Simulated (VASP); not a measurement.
# GW on GaAs

How does the gap of GaAs change from the starting functional to GW? The cell is of the zinc-blende type, one of the forms listed for this formula. The start is a cell from a database of measured crystal structures.

Calculated with VASP 6.6.1; r2SCAN; plane waves and PAW (As_GW, Ga_d_GW), in the first sound run; inputs show where later runs differ.

**What experiment says.**

For GaAs, zincblende (semi-insulating GaAs(001) reference substrate, 300 K), “Evidence of valence band perturbations in GaAsN/GaAs(001): A combined variable-angle spectroscopic ellipsometry and modulated photoreflectance investigation” (2008, arxiv:0805.2212) gives, by modulated photoreflectance, low-field lineshape fit: band gap (direct gap E0 at Gamma from PR) 1.418 ± 0.005 eV.

**1. The starting structure**

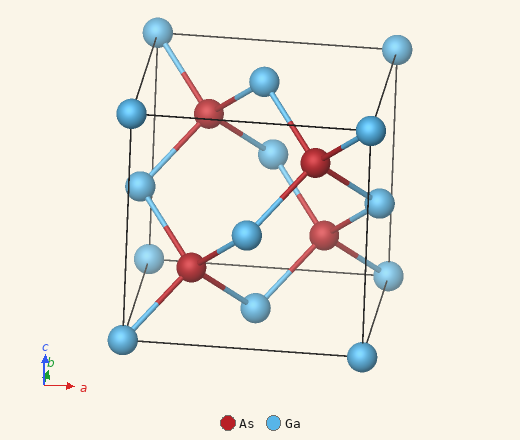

Start, viewed slightly off an axis; arsenic red, gallium blue. This picture shows the conventional cell, with its axes. Bonds to atoms that aren't drawn are left out. Some periodic images of atoms are drawn too.

Coordinates:

```cif
data_structure
_symmetry_space_group_name_H-M 'F-43m'
_symmetry_Int_Tables_number 216
_cell_length_a 5.6537
_cell_length_b 5.6537
_cell_length_c 5.6537
_cell_angle_alpha 90.000
_cell_angle_beta 90.000
_cell_angle_gamma 90.000
_cell_volume 180.72
loop_
_atom_site_label
_atom_site_type_symbol
_atom_site_symmetry_multiplicity
_atom_site_Wyckoff_symbol
_atom_site_fract_x
_atom_site_fract_y
_atom_site_fract_z
_atom_site_occupancy
As1 As 4 c 0.25000 0.25000 0.25000 1
Ga1 Ga 4 a 0.00000 0.00000 0.00000 1
```

**2. Empty bands, functional r2SCAN**

ALGO = Exact makes the empty bands from the converged ground state in one step. LOPTICS writes the k-derivatives of the orbitals (WAVEDER), which give the long-wavelength limit of the screening.

Input file INCAR:

```
SYSTEM = GaAs
PREC = Accurate
ENCUT = 430
ISMEAR = 0
SIGMA = 0.01
LREAL = .FALSE.
METAGGA = R2SCAN
LASPH = .TRUE.
NBANDS = 136
ALGO = Exact
NELM = 1
LWAVE = .TRUE.
LCHARG = .FALSE.
LOPTICS = .TRUE.
NEDOS = 1000
CSHIFT = 0.1
```

Input file POSCAR:

```
GaAs
1.0
    0.0000000000      2.8268500000      2.8268500000
    2.8268500000      0.0000000000      2.8268500000
    2.8268500000      2.8268500000      0.0000000000
As Ga
1 1
Direct
    0.7500000000      0.7500000000      0.7500000000
    0.0000000000      0.0000000000      0.0000000000
```

Input file KPOINTS:

```
Automatic mesh
0
Gamma
6 6 6
0 0 0
```

PAW data sets: As_GW and Ga_d_GW (PBE family, release 64).

The run is started by

```
$ mpirun -np 8 vasp_std
```

The log of the run:

```text
[banner, memory and clock lines left out]
running    8 mpi-ranks, on    1 nodes
 distrk:  each k-point on    8 cores,    1 groups
 distr:  one band on    1 cores,    8 groups

 POSCAR found type information on POSCAR AsGa
 POSCAR found :  2 types and       2 ions
|                                                                             |
|           W    W    AA    RRRRR   N    N  II  N    N   GGGG   !!!           |
|           W    W   A  A   R    R  NN   N  II  NN   N  G    G  !!!           |
|           W    W  A    A  R    R  N N  N  II  N N  N  G       !!!           |
|           W WW W  AAAAAA  RRRRR   N  N N  II  N  N N  G  GGG   !            |
|           WW  WW  A    A  R   R   N   NN  II  N   NN  G    G                |
|           W    W  A    A  R    R  N    N  II  N    N   GGGG   !!!           |
|                                                                             |
|     For optimal performance we recommend to set                             |
|       NCORE = 2 up to number-of-cores-per-socket                            |
|     NCORE specifies how many cores store one orbital (NPAR=cpu/NCORE).      |
|     This setting can greatly improve the performance of VASP for DFT.       |
|     The default, NCORE=1 might be grossly inefficient on modern             |
|     multi-core architectures or massively parallel machines. Do your        |
|     Unfortunately you need to use the default for GW and RPA                |
|     calculations (for HF NCORE is supported but not extensively tested      |
|     yet).                                                                   |
|                                                                             |

|                                                                             |
|               ----> ADVICE to this user running VASP <----                  |
|                                                                             |
|     You enforced a specific xc type in the INCAR file but a different       |
|     [... a line on the potential file left out ...]
|     I HOPE YOU KNOW WHAT YOU ARE DOING!                                     |
|                                                                             |

 LDA part: xc-table for (None), standard interpolation
 found WAVECAR, reading the header
  number of bands has changed, file:    15 present:   136
  trying to continue reading WAVECAR, but it might fail
 POSCAR, INCAR and KPOINTS ok, starting setup
 FFT: planning ... GRIDC
 FFT: planning ... GRID_SOFT
 FFT: planning ... GRID
 reading WAVECAR
 random initialization beyond band           15
 the WAVECAR file was read successfully
 initial charge from wavefunction
 entering main loop
       N       E                     dE             d eps       ncg     rms          rms(c)
DIA:   1    -0.270648989831E+02   -0.27065E+02    0.00000E+00     0   0.000E+00
   1 F= -.27064899E+02 E0= -.27064899E+02  d E =-.176368E-23
 writing wavefunctions
 optical routines
 imaginary and real dielectric function
 direction            1
 direction            2
 direction            3
```

Wall time 54 s (8 MPI ranks of AMD EPYC 7R43, shared host); peak memory 1 GiB; 5.5 min of CPU time.

Lines that name or quote the potential files are left out of all logs, and their timing lines are given in words.

From OUTCAR (step 2):

```text
ion  position               nearest neighbor table
   1  0.750  0.750  0.750-   2 2.45   2 2.45   2 2.45   2 2.45
   2  0.000  0.000  0.000-   1 2.45   1 2.45   1 2.45   1 2.45

  LATTYP: Found a face centered cubic cell.
 ALAT       =     5.6537000000

 Subroutine GETGRP returns: Found 24 space group operations
 (whereof 24 operations were pure point group operations)

The static configuration has the point symmetry T_d .

 Found     16 irreducible k-points:

   k-points           NKPTS =     16   k-points in BZ     NKDIM =     16   number of bands    NBANDS=    136

   dimension x,y,z NGX =    28 NGY =   28 NGZ =   28
   dimension x,y,z NGXF=    56 NGYF=   56 NGZF=   56

   ENCUT  =  430.0 eV  31.60 Ry    5.62 a.u.   6.76  6.76  6.76*2*pi/ulx,y,z

   NELECT =      18.0000    total number of electrons

 k-points in reciprocal lattice and weights: Automatic mesh
   0.00000000  0.00000000  0.00000000       0.005
   0.16666667  0.00000000  0.00000000       0.037
   0.33333333  0.00000000  0.00000000       0.037
   0.50000000  0.00000000  0.00000000       0.019
   0.16666667  0.16666667  0.00000000       0.028
   0.33333333  0.16666667  0.00000000       0.111
   0.50000000  0.16666667  0.00000000       0.111
  -0.33333333  0.16666667  0.00000000       0.111
  -0.16666667  0.16666667  0.00000000       0.056
[...]
-0.33333333  0.33333333  0.16666667       0.111
  -0.33333333  0.50000000  0.16666667       0.056

 average (electrostatic) potential at core
       1 -54.9934       2 -71.3169

 E-fermi :   3.6717

 k-point     1 :       0.0000    0.0000    0.0000
  band No.  band energies     occupation
    ...
      5     -11.5335      2.00000
      6      -9.6029      2.00000
      7       3.6044      2.00000
      8       3.6044      2.00000
      9       3.6044      2.00000
     10       4.5914      0.00000
     11       7.6427      0.00000
     12       7.6429      0.00000
     13       7.6429      0.00000
     14      11.8449      0.00000
    ...

 k-point     2 :       0.1667    0.0000    0.0000
  band No.  band energies     occupation
    ...
      5     -11.5333      2.00000
      6      -9.2654      2.00000
      7       0.9074      2.00000
      8       3.2120      2.00000
      9       3.2121      2.00000
     10       5.6119      0.00000
     11       8.2116      0.00000
     12       8.2117      0.00000
     13       8.6985      0.00000
     14      13.1582      0.00000
    ...

 k-point     3 :       0.3333    0.0000    0.0000
  band No.  band energies     occupation
    ...
      5     -11.5316      2.00000
      6      -8.3980      2.00000
      7      -1.8895      2.00000
      8       2.6431      2.00000
      9       2.6432      2.00000
     10       5.1820      0.00000
     11       8.6508      0.00000
     12       8.6510      0.00000
     13      11.3866      0.00000
     14      13.0042      0.00000
    ...

  Total        0.0873450      0.0873450      0.0873450     -0.0000000      0.0000000     -0.0000000
  in kB        3.0974931      3.0974931      3.0974931     -0.0000000      0.0000000     -0.0000000
  external PRESSURE =       3.0974931 kB  Pullay stress =       0.0000000 kB

  energy-cutoff  :      430.00
  volume of cell :       45.18
      direct lattice vectors                 reciprocal lattice vectors
     0.000000000  2.826850000  2.826850000    -0.176875321  0.176875321  0.176875321
     2.826850000  0.000000000  2.826850000     0.176875321 -0.176875321  0.176875321
     2.826850000  2.826850000  0.000000000     0.176875321  0.176875321 -0.176875321

 POSITION                                       TOTAL-FORCE (eV/Angst)
 -----------------------------------------------------------------------------------
      4.24027      4.24027      4.24027        -0.000000     -0.000000     -0.000000
      0.00000      0.00000      0.00000         0.000000      0.000000      0.000000
 -----------------------------------------------------------------------------------
    total drift:                               -0.000326     -0.000326     -0.000319

  FREE ENERGIE OF THE ION-ELECTRON SYSTEM (eV)
  ---------------------------------------------------
  free  energy   TOTEN  =       -27.0648989831 eV

  energy  without entropy=      -27.0648989831  energy(sigma->0) =      -27.06489898

 plasma frequency squared (from intraband transitions) (eV^2)
  --------------------------------------------------------------------------------------
       0.000      -0.000      -0.000
      -0.000       0.000      -0.000
      -0.000      -0.000       0.000

[... 3 further parts left out ...]
```

The PAW data sets were made with PBE, which is usual practice but a small mismatch for other functionals.

WAVECAR now holds 136 bands for 18 electrons. Its independent-particle dielectric tensor has xx, yy, zz = 19.5, 19.5, 19.5 on this mesh, which isn't tested for convergence in mesh or bands and lacks local fields.

(Part 1 of 5 ends here.)

[Lines on the potential files, build, host, timing and source positions are cut from VASP's logs without a mark.]

[Logs are printed without paths, hosts, clocks, repeated set-up lines and the standing remarks that a program may print on its own settings, such as how far it seeks lower states.]

[Hosts, paths, dates, database ids (printed as entryN), source tags and the programs' standing remarks are cut or masked in the printed files.]

[Pressures printed for these runs are not shown converged in the cutoff: they can be off by several GPa and have the wrong sign.]

[In band tables of VASP the shares of atoms and orbitals are scaled to a sum of 1 inside the atoms' spheres.]
